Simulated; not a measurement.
# Screened interactions in WS2 (P-6m2)

Wanted: the parameters of a Hubbard-Kanamori model for WS2 (P-6m2).

Main program and level: unnamed code; non-magnetic PBEsol, then constrained RPA, plane waves, PAW.

## (1) The starting structure

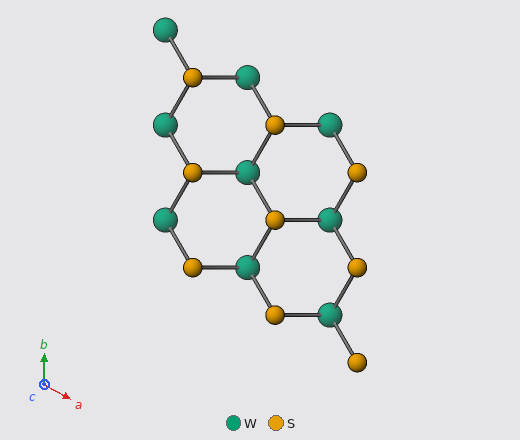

Start, viewed from above; tungsten teal, sulfur orange. 3×3×1 cells are drawn.

As a file:

```cif
data_structure
_symmetry_space_group_name_H-M 'P-6m2'
_symmetry_Int_Tables_number 187
_cell_length_a 3.1835
_cell_length_b 3.1835
_cell_length_c 16.9506
_cell_angle_alpha 90.000
_cell_angle_beta 90.000
_cell_angle_gamma 120.000
_cell_volume 148.77
loop_
_atom_site_label
_atom_site_type_symbol
_atom_site_symmetry_multiplicity
_atom_site_Wyckoff_symbol
_atom_site_fract_x
_atom_site_fract_y
_atom_site_fract_z
_atom_site_occupancy
W1 W 1 a 0.00000 0.00000 0.00000 1
S1 S 2 h 0.33333 0.66667 0.90800 1
```

The cell and positions are those that the Materials Project relaxed with its own functionals (PBE, PBE+U or r2SCAN), kept fixed. This is not the form that WS2 usually takes at ambient conditions. At the settings of the band run the largest force is still 0.13 eV/Å. Spin-orbit coupling is left out unless a step names it. The default PAW set here is soft_2. Its files were made with PBE.

## (2) PBEsol bands and orbital weights

This step: DFT, PBEsol, plane waves, PAW.

File input.yaml:

```yaml
crystal:
  lattice:
    - [-2.75700601, 1.59175823, 0.0]
    - [-6.0e-08, -3.18351636, 0.0]
    - [0.0, 0.0, 16.95057789]
  atoms:
    - { symbol: W, position: [0.33333333, 0.66666667, 0.0] }
    - { symbol: S, position: [0.66666667, 0.33333333, 0.90799949] }
    - { symbol: S, position: [0.66666667, 0.33333333, 0.09200051] }
kpoints:
  mp_grid: { grid: [12, 12, 2] }
  band_path:
    path:
      - [[0.0, 0.0, 0.0], [0.5, 0.0, 0.0], [0.33333333, 0.33333333, 0.0], [0.0, 0.0, 0.0], [0.0, 0.0, 0.5], [0.5, 0.0, 0.5], [0.33333333, 0.33333333, 0.5], [0.0, 0.0, 0.5]]
      - [[0.5, 0.0, 0.5], [0.5, 0.0, 0.0]]
      - [[0.33333333, 0.33333333, 0.5], [0.33333333, 0.33333333, 0.0]]
    npoints: 10
hamiltonian:
  xc: pbesol
scf:
  occupations: { method: gaussian, width: 0.08 }
  n_extra_bands: 19
  max_iter: 150
output:
  eigenvalues: true
  forces: true
  stress: true
  fatbands: true
  write_density: true
  write_potential: true
  elf: true
  volumetric_format: npy
```

Command:

```sh
> dft run input.yaml --threads 4 --pin off --max-ram 9216MiB --backend cpu --events-out ev --progress --plain --runs-dir out
```

Numbers of over 12 decimals in the logs are rounded to 6 here.

What it wrote:

```text
scf.n_extra_bands = 19 over 13 filled bands (N_el = 26.0): the run solves 32 bands
Engine: dft, aarch64-unknown-linux-gnu
Pseudopotentials: kind: paw
Pseudopotential: W, paw, valence charge 14, recommended cutoff 420 eV (normal), W.paw
Pseudopotential: S, paw, valence charge 6, recommended cutoff 420 eV (normal), S.paw
Functional definition: PBEsol
  exchange = pbesol_x
  correlation = pbesol_c
Crystal: 3 atoms, lattice volume = 148.775 Å³
Basis set: ecut = 420 eV, 2937 PW (Γ), exchange–correlation on 48×48×240 points (8 copies of the dense FFT grid, shifted against one another)
Bands: 32, of which v1, the nominal top of the filled ones, is band 13 counted from 1 (12 counted from 0)
Symmetry: 12 space group operations
Space group: P-6m2 (ITA 187), of the structure as read, at distance tolerance 5.3e-5 Å
k-points: 38 of 288 (time reversal used)
Non-local potential: W, projectors of the file, l = 0: 3, l = 1: 2, l = 2: 2, l = 3: 1
Non-local potential: S, projectors of the file, l = 0: 2, l = 1: 2, l = 2: 2
PAW form: soft (Blöchl's): semilocal exchange-correlation on the pseudo side does not see the compensation charge
PAW frozen core: W, regenerated for the run's functional, and the local potential with it (the file was generated under x = pbe(κ = 0.804, μ = 0.219515), c = pbe(β = 0.066725))
PAW frozen core: S, regenerated for the run's functional, and the local potential with it (the file was generated under x = pbe(κ = 0.804, μ = 0.219515), c = pbe(β = 0.066725))
PAW one-centre angular grid: W, 590 points (default); XC on 64 Gauss nodes
PAW one-centre angular grid: S, 110 points (default); XC on 64 Gauss nodes
Initial density: superposition of atomic densities (neutral atoms: chi_scale 0, normalization atom), corrected by the library's trained network
Initial wavefunctions: pseudopotential atomic-orbital guess
Functional: x = pbesol(κ = 0.804, μ = 0.123457), c = pbesol(β = 0.046)
SCF iter   1: F=—  HF=-12029.048293 eV  |F-HF|=—  |Δ(HF+E_count)|=         —  Δρ=5.46e-3  dr2=9.54e-2  ethr=1.77e-3  ⟨swp⟩=7.6  Hψ=7430  notcnv=0  defer=212
preconditioner: auto → none  [insulator: Δε(μ)=1.675 eV  Ē_g=14.490 eV  σ=0.080 eV  W_gap=1.00  n_scr=10 (ndim 8)  ℏωp=12.9 eV  f_vac=0.610  D(μ)=0.00/eV (n_scr^D=0)  ε∞_Penn≈1.8]
SCF iter   2: F=—  HF=-12029.083637 eV  |F-HF|=—  |Δ(HF+E_count)|=   3.53e-2  Δρ=7.38e-3  dr2=2.90e-1  ethr=3.67e-4  ⟨swp⟩=3.2  Hψ=1990  notcnv=0  defer=554  recentre
SCF iter   3: F=—  HF=-12029.036565 eV  |F-HF|=—  |Δ(HF+E_count)|=   4.71e-2  Δρ=2.00e-3  dr2=5.41e-3  ethr=3.67e-4  ⟨swp⟩=2.1  Hψ=1075  notcnv=0  defer=554
SCF iter   4: F=—  HF=-12029.039618 eV  |F-HF|=—  |Δ(HF+E_count)|=   3.05e-3  Δρ=5.69e-4  dr2=6.17e-4  ethr=2.08e-5  ⟨swp⟩=2.5  Hψ=1604  notcnv=0  defer=552
SCF iter   5: F=—  HF=-12029.039820 eV  |F-HF|=—  |Δ(HF+E_count)|=   2.02e-4  Δρ=2.13e-4  dr2=7.56e-5  ethr=2.37e-6  ⟨swp⟩=2.5  Hψ=981  notcnv=0  defer=552
SCF iter   6: F=—  HF=-12029.039807 eV  |F-HF|=—  |Δ(HF+E_count)|=   1.27e-5  Δρ=4.54e-5  dr2=6.19e-6  ethr=2.91e-7  ⟨swp⟩=2.9  Hψ=1412  notcnv=0  defer=552
SCF iter   7: F=—  HF=-12029.039806 eV  |F-HF|=—  |Δ(HF+E_count)|=   1.46e-6  Δρ=1.76e-5  dr2=1.24e-6  ethr=2.38e-8  ⟨swp⟩=2.6  Hψ=959  notcnv=0  defer=552
SCF iter   8: F=-12029.039805 eV  HF=-12029.039805 eV  |F-HF|=2.79e-8  |Δ(HF+E_count)|=   3.06e-7  Δρ=2.67e-6  dr2=3.25e-8  ethr=3.85e-10  ⟨swp⟩=19.6  Hψ=11873  notcnv=0
SCF 1 converged in 8 iterations: F = -12029.039805 eV  dr2 = 3.25e-8
  greatest PAW one-centre occupation: 1.000 electrons in one spin orbital (limit 2), on the W atom at site 0 (counted from 0), in its partial waves of l = 0
NSCF: frozen V_eff on 93 k-points
WARN: The output density's exchange-correlation potential varies sharply where the density is thin. Do not read a vacuum level from v_tot or v_xc, or from such a field of the output density. On a cell that repeats whose density bears no net charge and no dipole along the vacuum's axis use v_es (v_loc + v_h of the components); under efield.dipole_correction with no amplitude use v_es + v_field, which holds any externa [...]
SCF converged after 8 iterations
Free energy (F): -12029.039805 eV
Harris-Foulkes:  -12029.039805 eV  (|F-HF|=2.79e-8)
Internal energy: -12029.039805 eV  (E = F + TS)
E sigma→0 (E₀):  -12029.039805 eV
Fermi energy:    1.110019 eV
--- Per-component energies (eV) ---
  E_band       = -467.631142
  E_kinetic    = 665.195606
  E_local      = -12408.879867  (includes V_loc(G=0)·N_el)
  E_nonlocal   = 60.230377
  E_hartree    = 5883.562782
  E_xc         = -457.947958
  E_vxc        = -413.966470  (∫ρ·V_xc dr)
  E_paw        = -9604.435266  (= ΣΔE_a)
  E_vpaw       = -137.321633  (= ΣTr[D̂ρ^β])
  E_aug_tail   = -0.000064  (compensation charges beyond the density's cutoff)
  E_ewald      = 3832.888893
  E_core_change = 0.345691  (= ΣΔE_core)
  E_smearing   = -0.000000  (= −TS)
  E_closure    = 0.000000  (closes the sum)
  Σ components = -12029.039805   (vs F -12029.039805, Δ=0.00e0)
--- Forces (eV/Å), atoms counted from 1 ---
  atom   1  W     -0.00000000    -0.00000000     0.00000000
  atom   2  S      0.00000000     0.00000000     0.12548138
  atom   3  S      0.00000000     0.00000000    -0.12548138
  max |Σ_I F_I| component: 4.39e-17 eV/Å
--- Stress (GPa, compression-positive) ---
       -1.410095       0.000000       0.000000
        0.000000      -1.410095       0.000000
        0.000000       0.000000      -0.421494
  P = ⅓ Tr σ = -1.0806 GPa (-10.806 kbar)
--- Band table (eV; the first three rows and the last of 38) ---
  k-point 0: bands = [... 9 lower, -1.8301, -1.4209, -1.4209, 0.2241, 3.1164, 3.1164, 3.3183, 3.3183, ... 15 higher]
  k-point 1: bands = [... 9 lower, -1.8301, -1.4209, -1.4209, 0.2241, 3.1164, 3.1164, 3.3183, 3.3183, ... 15 higher]
  k-point 2: bands = [... 9 lower, -2.2735, -1.6011, -1.1725, 0.1617, 3.0101, 3.0357, 3.2120, 3.3338, ... 15 higher]
  k-point 37: bands = [... 9 lower, -3.6528, -3.0053, -2.0882, 0.2146, 1.9979, 3.5897, 4.3009, 5.7788, ... 15 higher]
```

It took 15 s on 4 threads of Arm Neoverse V1, shared host; peak memory 0.6 GiB.

Numbers from this step:

```yaml
pressure: -1.081 GPa
filled_bands: 13
gap: 1.774 eV
valence_top_at: Γ
conduction_bottom_at: K
least_direct_gap: 1.783 eV
```

The gap is indirect, with the least direct gap 0.010 eV higher.

Electronic bands along the path, in eV, zero at the Fermi level:

| point | band 10 | band 11 | band 12 | band 13 | band 14 | band 15 | band 16 | band 17 |
| --- | --- | --- | --- | --- | --- | --- | --- | --- |
| Γ | -2.94 | -2.53 | -2.53 | -0.89 | 2.01 | 2.01 | 2.21 | 2.21 |
| M | -4.32 | -2.95 | -2.15 | -1.80 | 1.95 | 2.41 | 3.15 | 3.89 |
| K | -4.76 | -4.12 | -3.20 | -0.90 | 0.89 | 2.48 | 3.19 | 4.67 |
| Γ | -2.94 | -2.53 | -2.53 | -0.89 | 2.01 | 2.01 | 2.21 | 2.21 |
| A | -2.94 | -2.53 | -2.53 | -0.89 | 2.01 | 2.01 | 2.21 | 2.21 |
| L | -4.32 | -2.95 | -2.15 | -1.80 | 1.95 | 2.41 | 3.15 | 3.89 |
| H | -4.76 | -4.12 | -3.20 | -0.90 | 0.89 | 2.48 | 3.19 | 4.67 |
| A | -2.94 | -2.53 | -2.53 | -0.89 | 2.01 | 2.01 | 2.21 | 2.21 |
| jump to L | -4.32 | -2.95 | -2.15 | -1.80 | 1.95 | 2.41 | 3.15 | 3.89 |
| M | -4.32 | -2.95 | -2.15 | -1.80 | 1.95 | 2.41 | 3.15 | 3.89 |
| jump to H | -4.76 | -4.12 | -3.20 | -0.90 | 0.89 | 2.48 | 3.19 | 4.67 |
| K | -4.76 | -4.12 | -3.20 | -0.90 | 0.89 | 2.48 | 3.19 | 4.67 |

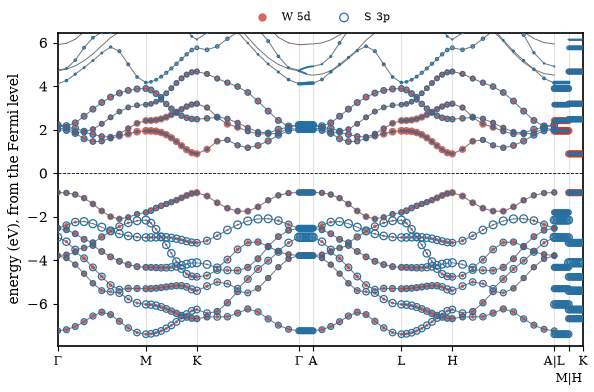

Electronic bands along the path; dots are coloured as in the legend, and their area grows with the weight.

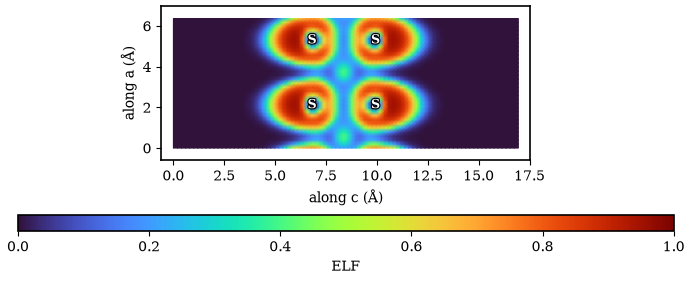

ELF in the ca plane at fractional y = 0.333, with atoms of S within 0.2 Å of it. It is the smooth field of the valence electrons, not physical close to the nuclei.

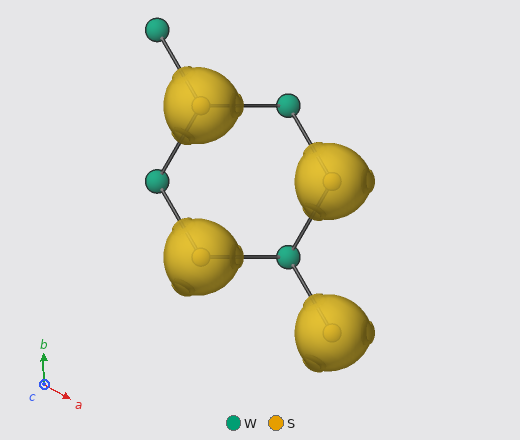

Surface of ELF = 0.85. 2×2×1 cells are drawn.

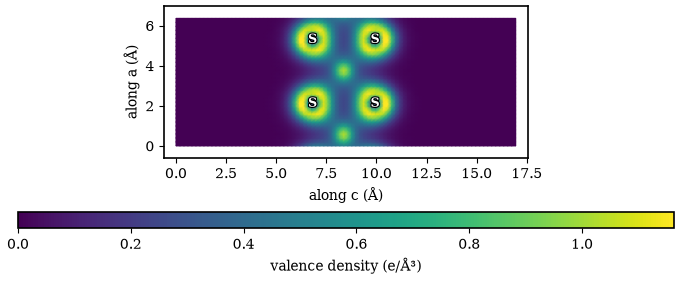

Valence density in the ca plane at fractional y = 0.333, with atoms of S within 0.2 Å of it. It is the smooth field of the valence electrons, not physical close to the nuclei.

## (3) Constrained RPA: W d, bands v1 to c4, 6×6×2 mesh, medium accuracy

Constrained RPA screens the interaction with every transition except those inside the target bands, which a later many-body model would treat itself.

This step: constrained RPA on PBEsol, plane waves, PAW.

input.yaml, the sections that differ from step 2:

```yaml
kpoints:
  mp_grid: { grid: [12, 12, 2] }
output:
  crpa:
    kmesh: [6, 6, 2]
    target_bands: [v1, c4]
    projections: [{ species: W, l: d, shell: 5 }]
  local_orbitals:
    kmesh: [12, 12, 4]
    orbitals: [{ species: W, l: d, shell: 5 }]
    window: { bands: [v1, c4] }
    seedname: lo
# crystal, hamiltonian, scf: as in step 2
```

What it wrote:

```text
[...]
Crystal: 3 atoms, lattice volume = 148.775 Å³
Basis set: ecut = 420 eV, 2937 PW (Γ)
Bands: 32, of which v1, the nominal top of the filled ones, is band 13 counted from 1 (12 counted from 0)
Symmetry: 12 space group operations
[...]
k-points: 38 of 288 (time reversal used)
[...]
SCF iter   1: F=—  HF=-12029.048398 eV  |F-HF|=—  |Δ(HF+E_count)|=         —  Δρ=5.46e-3  dr2=9.54e-2  ethr=1.77e-3  ⟨swp⟩=7.6  Hψ=7426  notcnv=0  defer=213
[...]
SCF iter   8: F=-12029.039821 eV  HF=-12029.039821 eV  |F-HF|=1.50e-8  |Δ(HF+E_count)|=   2.77e-7  Δρ=1.99e-6  dr2=1.75e-8  ethr=3.85e-10  ⟨swp⟩=11.0  Hψ=8327  notcnv=0
SCF 1 converged in 8 iterations: F = -12029.039821 eV  dr2 = 1.75e-8
[...]
NSCF: frozen V_eff on 60 k-points
[...]
cRPA screening: q 1/72
cRPA screening: q 2/72
cRPA screening: q 3/72
cRPA screening: q 9/72 (q-point 4)
cRPA screening: q 15/72 (q-point 5)
cRPA screening: q 21/72 (q-point 6)
cRPA screening: q 27/72 (q-point 7)
cRPA screening: q 30/72 (q-point 8)
cRPA screening: q 33/72 (q-point 15)
cRPA screening: q 39/72 (q-point 16)
cRPA screening: q 45/72 (q-point 17)
cRPA screening: q 57/72 (q-point 18)
cRPA screening: q 69/72 (q-point 29)
cRPA screening: q 71/72 (q-point 30)
SCF converged after 8 iterations
Free energy (F): -12029.039821 eV
[...]
Internal energy: -12029.039821 eV  (E = F + TS)
E sigma→0 (E₀):  -12029.039821 eV
Fermi energy:    1.110003 eV
[...]
--- Band table (eV; the first three rows and the last of 38) ---
  k-point 0: bands = [... 9 lower, -1.8301, -1.4209, -1.4209, 0.2241, 3.1164, 3.1164, 3.3182, 3.3182, ... 15 higher]
  k-point 1: bands = [... 9 lower, -1.8301, -1.4209, -1.4209, 0.2241, 3.1164, 3.1164, 3.3182, 3.3182, ... 15 higher]
  k-point 2: bands = [... 9 lower, -2.2735, -1.6011, -1.1726, 0.1617, 3.0101, 3.0357, 3.2120, 3.3337, ... 15 higher]
  k-point 37: bands = [... 9 lower, -3.6528, -3.0054, -2.0882, 0.2146, 1.9979, 3.5897, 4.3009, 5.7788, ... 15 higher]
--- cRPA (band scheme, projected local orbitals): target bands 13..17 (1-based), 5 Wannier function(s), 6×6×2 mesh, 34 bands' worth read of 39 solved, ecut_chi 136.0 eV, v(q+G=0) probe_charge, pair densities all_electron ---
  bands read: the sum over 34 bands ends inside a degenerate multiplet in 1 slot, whose members it reads at an even weight; the widest, k=1: bands 34 to 35 (counted from 1) at 1/2 each
  χ-basis size per q: N_G = 476..564
  window electrons = 2.0000, filled by tetrahedron_uncorrected; constrained ε̄⁻¹(q = 0, 0) head = 0.407115; min gauge Gram eig = 0.3372
  Kanamori averages over each shell's own Wannier functions (sites counted from 0, functions from 1):
    Site 0, 5D, 5 of 5 d orbitals (Wannier functions 1, 2, 3, 4, 5; wannier90's mr 1, 2, 3, 4, 5):
      screened: U = 2.6946 eV, U' = 2.3365 eV, J = 0.1788 eV
      screened d-shell averages: U_bar = F0 = 2.4082 eV, J_bar = 0.2504 eV
      screened, to within: U = 6.1e-3 eV, U' = 6.1e-3 eV, J = 2.5e-4 eV
      screened d-shell averages, to within: U_bar = 5.7e-3 eV, J_bar = 3.4e-4 eV
      bare: V = 8.3477 eV, V' = 7.7787 eV, J = 0.2731 eV
      bare d-shell averages: V_bar = F0 = 7.8925 eV, J_bar = 0.3869 eV
  Hermiticity witness max|P − P†| over intra, direct and exchange elements: 5.33e-15 eV (screened), 8.88e-16 eV (bare)
  Reality witness max|Im| over intra, direct and exchange elements: 4.10e-10 eV (screened), 1.15e-11 eV (bare)
```

Elapsed: 3 min, on 4 threads; peak memory 0.82 GiB.

This step gave:

* U: 2.695 eV
* U prime (inter-orbital): 2.337 eV
* J: 0.1788 eV
* bare V: 8.348 eV
* bare J: 0.2731 eV
* stated bound on U: 0.006031 eV
* U over bare V: 0.3228
* electrons in the window: 2
* head of the constrained inverse dielectric matrix: 0.4071
* least eigenvalue of the projection's overlap: 0.3372
* target functions: 5
* bands in the sums: 34
* r.m.s. miss of the model bands: 0.004193 eV
* width of the target bands: 6.770 eV
* weight of the projected orbitals in the window: 0.5709

On the W d shell, screening brings the on-site interaction from 8.3 eV down to U = 2.69 eV.

Kanamori averages over each shell's functions. Crpa shells, by row:

```csv
site,element,shell,orbitals,U (eV),U' (eV),J (eV),bare V (eV),bare V' (eV),bare J (eV),bound on U (eV)
1,W,5D,5,2.695,2.337,0.1788,8.348,7.779,0.2731,0.006031
```

Density-density elements U_iijj, eV. U matrix, by row:

| orbital | W1 dz2 | W1 dxz | W1 dyz | W1 dx2-y2 | W1 dxy |
| --- | --- | --- | --- | --- | --- |
| W1 dz2 | 2.942 | 2.415 | 2.415 | 2.388 | 2.388 |
| W1 dxz | 2.415 | 2.576 | 2.221 | 2.277 | 2.286 |
| W1 dyz | 2.415 | 2.221 | 2.576 | 2.286 | 2.277 |
| W1 dx2-y2 | 2.388 | 2.277 | 2.286 | 2.689 | 2.413 |
| W1 dxy | 2.388 | 2.286 | 2.277 | 2.413 | 2.689 |

Exchange elements U_ijji, eV. J matrix, by row:

```csv
orbital,W1 dz2,W1 dxz,W1 dyz,W1 dx2-y2,W1 dxy
W1 dz2,-,0.132,0.132,0.244,0.244
W1 dxz,0.132,-,0.178,0.187,0.173
W1 dyz,0.132,0.178,-,0.173,0.187
W1 dx2-y2,0.244,0.187,0.173,-,0.138
W1 dxy,0.244,0.173,0.187,0.138,-
```

Projected local orbitals of the target window. Electronic bands along the path, in eV, zero at the Fermi level; v1 is the highest filled band, c1 the lowest empty one:

```csv
point,v1,c1,c2,c3,c4
Γ,-0.89,2.01,2.01,2.21,2.21
M,-1.80,1.95,2.41,3.15,3.89
K,-0.90,0.89,2.48,3.19,4.67
Γ,-0.89,2.01,2.01,2.21,2.21
A,-0.89,2.01,2.01,2.21,2.21
L,-1.80,1.95,2.41,3.15,3.89
H,-0.90,0.89,2.48,3.19,4.67
A,-0.89,2.01,2.01,2.21,2.21
jump to L,-1.80,1.95,2.41,3.15,3.89
M,-1.80,1.95,2.41,3.15,3.89
jump to H,-0.90,0.89,2.48,3.19,4.67
K,-0.90,0.89,2.48,3.19,4.67
```

The same for Kohn-Sham, solved directly:

```
point     v1    c1    c2    c3    c4
    Γ  -0.89  2.01  2.01  2.21  2.21
    M  -1.80  1.95  2.41  3.15  3.89
    K  -0.90  0.89  2.48  3.19  4.67
    Γ  -0.89  2.01  2.01  2.21  2.21
    A  -0.89  2.01  2.01  2.21  2.21
    L  -1.80  1.95  2.41  3.15  3.89
    H  -0.90  0.89  2.48  3.19  4.67
    A  -0.89  2.01  2.01  2.21  2.21
    L  -1.80  1.95  2.41  3.15  3.89
    M  -1.80  1.95  2.41  3.15  3.89
    H  -0.90  0.89  2.48  3.19  4.67
    K  -0.90  0.89  2.48  3.19  4.67
```

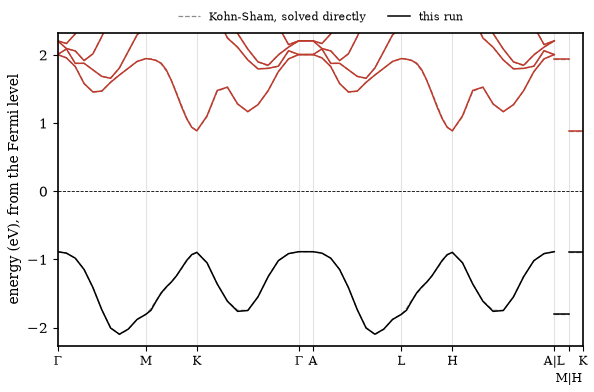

Electronic bands along the path; lines of filled and empty bands in two colours; dashed: Kohn-Sham, solved directly.

Onsite levels, by row:

```csv
orbital,level less Fermi level (eV)
W1 dz2,0.2972
W1 dxz,3.077
W1 dyz,3.077
W1 dx2-y2,0.93
W1 dxy,0.93
```

Largest distinct elements between sites. Hoppings, by row:

| from | to | cell | distance (Å) | t (eV) |
| --- | --- | --- | --- | --- |
| W1 dz2 | W1 dxy | 1 1 0 | 3.184 | 0.6118 |
| W1 dxy | W1 dx2-y2 | -1 -1 0 | 3.184 | -0.5965 |
| W1 dx2-y2 | W1 dz2 | 1 1 0 | 3.184 | 0.5898 |
| W1 dx2-y2 | W1 dz2 | 0 1 0 | 3.184 | -0.4698 |
| W1 dxy | W1 dz2 | 0 -1 0 | 3.184 | 0.4098 |
| W1 dx2-y2 | W1 dxy | 0 1 0 | 3.184 | 0.3764 |
| W1 dxy | W1 dxy | 0 -1 0 | 3.184 | 0.3397 |
| W1 dxz | W1 dyz | -2 0 0 | 6.367 | -0.2915 |
| W1 dz2 | W1 dz2 | -1 -1 0 | 3.184 | -0.2387 |
| W1 dx2-y2 | W1 dx2-y2 | -1 0 0 | 3.184 | 0.2126 |
| W1 dyz | W1 dyz | 0 1 0 | 3.184 | -0.21 |
| W1 dz2 | W1 dxy | -1 0 0 | 3.184 | -0.2019 |

(Continued in part 2 of 2.)

[Paths, hosts, dates, memory and timing lines, banners, echoed tables and standing remarks are left out of the program output.]

[Logs are printed without paths, hosts, clocks, repeated set-up lines and the standing remarks that a program may print on its own settings, such as how far it seeks lower states.]

[Runs of the session that timed out or met a known fault of the program may be left out.]

[Hosts, paths, dates, database ids (printed as entryN), source tags and the programs' standing remarks are cut or masked in the printed files.]
